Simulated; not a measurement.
Single-point calculation of AlP

System: AlP (P6₃mc, 4 atoms in the cell).
Method: DFT PBE, scalar-relativistic, plane waves, PAW, PAW set soft_1, no spin polarisation.

The structure derives from a Materials Project entry. Figures and captions count atoms from 1; the log counts them from 0 in places.

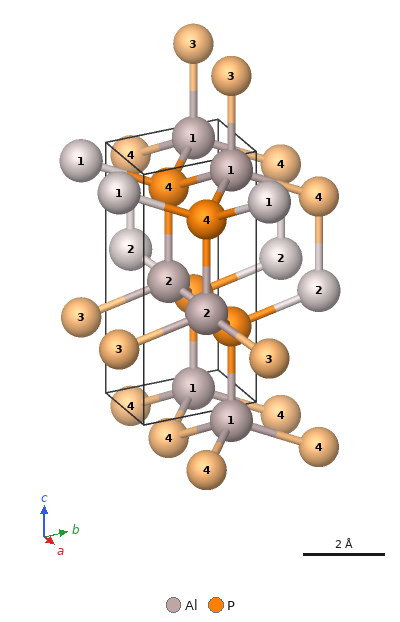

Figure 1. The structure as given in the input (ball-and-stick view of the cell of the calculation, repeated 2 × 1 × 1, seen slightly off an axis; neighbours outside the cell are drawn fainter; atoms are numbered from 1 in the order of the input). An atom can appear more than once, as a periodic image. Near neighbours in the periodic cell (some may lie outside the picture): Al has 4 P at 2.37 to 2.38 Å; P has 4 Al at 2.37 to 2.38 Å.

## Results in brief

```csv
quantity,value
outcome,converged
space group (tolerance 0.01 Å),P6₃mc (186)
electrons treated,16
free energy,−2588.8596 eV
Fermi energy,6.038 eV
gap on the k-point mesh,1.94 eV
pressure,1.62 GPa
largest force (length of the vector),0.001 eV/Å
hardware,"2 threads of Arm Neoverse N1, 98 GiB of memory available, shared host"
wall time,2.5 s (CPU time 4.7 s)
peak memory,0.31 GiB
```

## Input
```yaml
crystal:
  lattice:
    - [3.8634827889, 0.0, 0.0]
    - [-1.9317413945, 3.3458742423, 0.0]
    - [0.0, 0.0, 6.34144315]
  atoms:
    - { symbol: Al, position: [0.33333333, 0.66666667, 6.9e-05] }
    - { symbol: Al, position: [0.66666667, 0.33333333, 0.500069] }
    - { symbol: P, position: [0.33333333, 0.66666667, 0.374931] }
    - { symbol: P, position: [0.66666667, 0.33333333, 0.874931] }
basis:
  ecutwfc: 420
kpoints:
  mp_grid: { grid: [6, 6, 4] }
hamiltonian:
  xc: pbe
  pseudopotentials: { kind: paw, paw: { folder: soft_1 } }
scf:
  occupations: { method: gaussian, width: 0.1 }
output:
  forces: true
  stress: true
  eigenvalues: true
```

Launched with:
```bash
dft run input.yaml --threads 2 --pin off --max-ram 4096MiB --backend cpu --events-out ev --progress --plain --runs-dir out
```

## Output
```
Engine: dft, aarch64-unknown-linux-gnu
Pseudopotentials: kind: paw
Pseudopotential: Al, paw, valence charge 3, recommended cutoff 420 eV (normal), [file]
Pseudopotential: P, paw, valence charge 5, recommended cutoff 420 eV (normal), [file]
Functional definition: PBE
  parameter kappa = 0.804
  parameter beta = 0.06672455060314922
  exchange = pbe_x(kappa = kappa, mu = beta*pi^2/3)
  correlation = pbe_c(beta = beta)
Crystal: 4 atoms, lattice volume = 81.974 Å³
Basis set: ecut = 420 eV, 1617 PW (Γ), exchange–correlation on 54×54×90 points (8 copies of the dense FFT grid, shifted against one another)
Bands: 12, of which v1, the nominal top of the filled ones, is band 8 counted from 1 (7 counted from 0)
Symmetry: 12 space group operations
Space group: P63mc (ITA 186), of the structure as read, at distance tolerance 4.3e-5 Å
k-points: 21 of 144 (time reversal used)
Non-local potential: Al, projectors of the file, l = 0: 2, l = 1: 2, l = 2: 1
Non-local potential: P, projectors of the file, l = 0: 2, l = 1: 2, l = 2: 1
PAW form: soft (Blöchl's): semilocal exchange-correlation on the pseudo side does not see the compensation charge
PAW one-centre angular grid: Al, 110 points (default); XC on 64 Gauss nodes
PAW one-centre angular grid: P, 110 points (default); XC on 64 Gauss nodes
Initial density: superposition of atomic densities (chi_scale 0.1, normalization cell, long waves kept (reshape's long-wave potential 0.00 eV rms))
Initial wavefunctions: pseudopotential atomic-orbital guess
Functional: x = pbe(κ = 0.804, μ = 0.2195149727645171), c = pbe(β = 0.06672455060314922)
SCF iter   1: F=—  HF=-2589.415785 eV  |F-HF|=—  |Δ(HF+E_count)|=         —  Δρ=4.45e-2  dr2=2.12e0  ethr=3.10e-3  ⟨swp⟩=6.4  Hψ=1921  notcnv=0
preconditioner: auto → none  [insulator: Δε(μ)=2.476 eV  Ē_g=8.749 eV  σ=0.100 eV  W_gap=1.00  n_scr=10 (ndim 8)  ℏωp=16.4 eV  f_vac=0.000  D(μ)=0.00/eV (n_scr^D=0)  ε∞_Penn≈4.5]
SCF iter   2: F=—  HF=-2588.890161 eV  |F-HF|=—  |Δ(HF+E_count)|=   5.26e-1  Δρ=1.87e-2  dr2=2.02e-1  ethr=3.10e-3  ⟨swp⟩=3.0  Hψ=749  notcnv=0
SCF iter   3: F=—  HF=-2588.861995 eV  |F-HF|=—  |Δ(HF+E_count)|=   2.82e-2  Δρ=6.29e-3  dr2=2.63e-2  ethr=1.26e-3  ⟨swp⟩=1.7  Hψ=290  notcnv=0
SCF iter   4: F=—  HF=-2588.859518 eV  |F-HF|=—  |Δ(HF+E_count)|=   2.48e-3  Δρ=4.86e-4  dr2=1.54e-4  ethr=1.64e-4  ⟨swp⟩=2.0  Hψ=383  notcnv=0
SCF iter   5: F=—  HF=-2588.859601 eV  |F-HF|=—  |Δ(HF+E_count)|=   8.34e-5  Δρ=6.13e-5  dr2=2.18e-6  ethr=9.65e-7  ⟨swp⟩=2.1  Hψ=410  notcnv=0
SCF iter   6: F=—  HF=-2588.859609 eV  |F-HF|=—  |Δ(HF+E_count)|=   8.39e-6  Δρ=1.76e-5  dr2=2.34e-7  ethr=6.25e-10  ⟨swp⟩=9.6  Hψ=1835  notcnv=0
SCF iter   7: F=-2588.859609 eV  HF=-2588.859609 eV  |F-HF|=5.43e-10  |Δ(HF+E_count)|=   1.15e-8  Δρ=2.62e-6  dr2=4.59e-9  ethr=6.25e-10  ⟨swp⟩=5.2  Hψ=1000  notcnv=0
SCF 1 converged in 7 iterations: F = -2588.859609 eV  dr2 = 4.59e-9
  greatest PAW one-centre occupation: 0.773 electrons in one spin orbital (limit 2), on the P atom at site 2 (counted from 0), in its partial waves of l = 0
SCF converged after 7 iterations
Free energy (F): -2588.859609 eV
Harris-Foulkes:  -2588.859609 eV  (|F-HF|=5.43e-10)
Internal energy: -2588.859609 eV  (E = F + TS)
E sigma→0 (E₀):  -2588.859609 eV
Fermi energy:    6.038346 eV
--- Per-component energies (eV) ---
  E_band       = 8.709578
  E_kinetic    = 184.104287
  E_local      = -159.094901  (includes V_loc(G=0)·N_el)
  E_nonlocal   = 85.112611
  E_hartree    = 51.072214
  E_xc         = -221.785389
  E_vxc        = -181.040225  (∫ρ·V_xc dr)
  E_paw        = -2055.447037  (= ΣΔE_a)
  E_vpaw       = -22.516710  (= ΣTr[D̂ρ^β])
  E_aug_tail   = -0.000004  (compensation charges beyond the density's cutoff)
  E_ewald      = -472.821392
  E_smearing   = -0.000000  (= −TS)
  E_closure    = -0.000000  (closes the sum)
  Σ components = -2588.859609   (vs F -2588.859609, Δ=0.00e0)
--- Forces (eV/Å), atoms counted from 1 ---
  atom   1  Al     0.00000000     0.00000000    -0.00065260
  atom   2  Al    -0.00000000    -0.00000000    -0.00065260
  atom   3  P      0.00000000    -0.00000000     0.00063284
  atom   4  P     -0.00000000    -0.00000000     0.00063284
  max |Σ_I F_I| component: 3.95e-5 eV/Å
--- Stress (GPa, compression-positive) ---
        1.648695      -0.000000      -0.000000
       -0.000000       1.648695      -0.000000
       -0.000000      -0.000000       1.575518
  P = ⅓ Tr σ = 1.6243 GPa (16.243 kbar)
--- Band table (eV; the first three rows and the last of 21) ---
  k-point 0: bands = ["-6.5027", "-4.8390", "-0.5377", "4.1421", "4.1421", "4.9546", "5.0675", "5.0675", "7.4785", "8.3369", "9.3084", "9.3084"]
  k-point 1: bands = ["-6.3314", "-5.2039", "0.1657", "3.7285", "4.2567", "4.2567", "4.9062", "4.9062", "7.6941", "8.9858", "9.4162", "9.4162"]
  k-point 2: bands = ["-5.8498", "-5.8498", "1.7913", "1.7913", "4.5586", "4.5586", "4.5586", "4.5586", "8.2992", "8.2992", "9.8191", "9.8191"]
  k-point 20: bands = ["-4.3145", "-4.3145", "-0.1783", "-0.1783", "1.6319", "1.6319", "3.8382", "3.8382", "8.1692", "8.1692", "9.7892", "9.7892"]
```

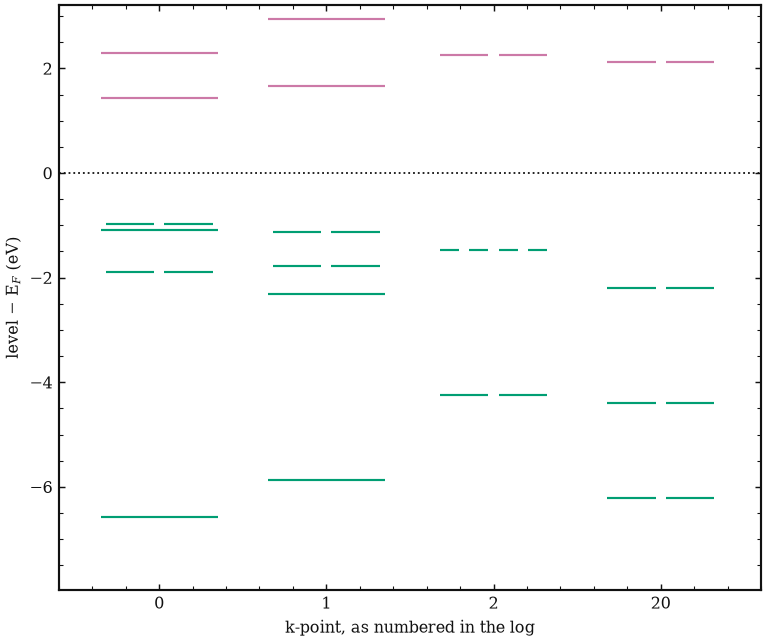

Figure 2. Kohn–Sham levels near the Fermi level (dotted) at the few k-points that the log prints; levels within 0.02 eV of each other stand side by side. Among these points the highest filled and lowest empty levels are 2.41 eV apart; the gap on the full mesh, 1.94 eV, has an edge at a point that isn't printed.
